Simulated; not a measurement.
# Density of states of TlBr

TlBr (space group Cmcm, No. 63); a = 4.420 Å, b = 12.445 Å and c = 4.972 Å. Calculated with the LDA functional (a plane-wave cutoff of 420 eV and 8 × 8 × 6 k-points); the density of states was taken on 10 × 10 × 8 k-points. The curves are smoothed (Gaussian, σ = 0.1 eV). Zero is the top of the valence band.

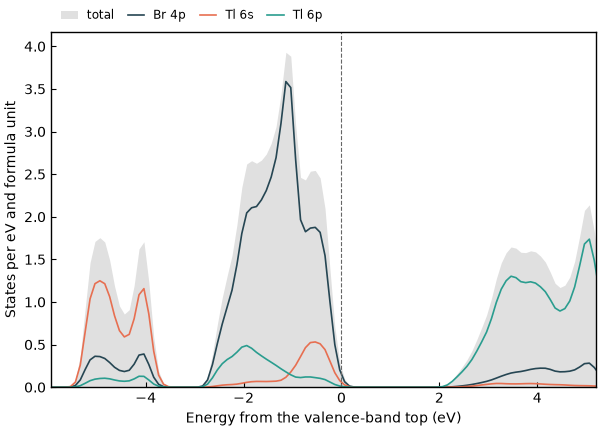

At the top of the valence band, within 1 eV of its edge, the states are mostly Br 4p (75 %) with Tl 6s (19 %). A gap of 2.2 eV follows; the lowest empty states (up to 1.5 eV above the edge) are mostly Tl 6p (78 %). The filled states in the plot form two groups, 1.2 eV from each other: 6 electrons per formula unit between −2.6 and 0.0 eV (Br 4p leads) and 2 electrons per formula unit between −5.3 and −3.8 eV (Tl 6s leads). The highest peak of filled states in the plot, at about −1.1 eV, is mainly Br 4p (88 %).

LDA as a rule gives too small a gap. Spin–orbit coupling is left out. It splits the 6p states of Tl by over 1 eV, which narrows such gaps, often by several tenths of an eV. TlBr normally takes another structure (Pm3̄m).

Cost of the run (SCF, fields at the nuclei and DOS, LDA, TlBr, 4 atoms, k-mesh 8×8×6, cutoff 420 eV, dense mesh 10×10×8): 11 s of wall time on 8 threads of Arm Neoverse N1, shared host.
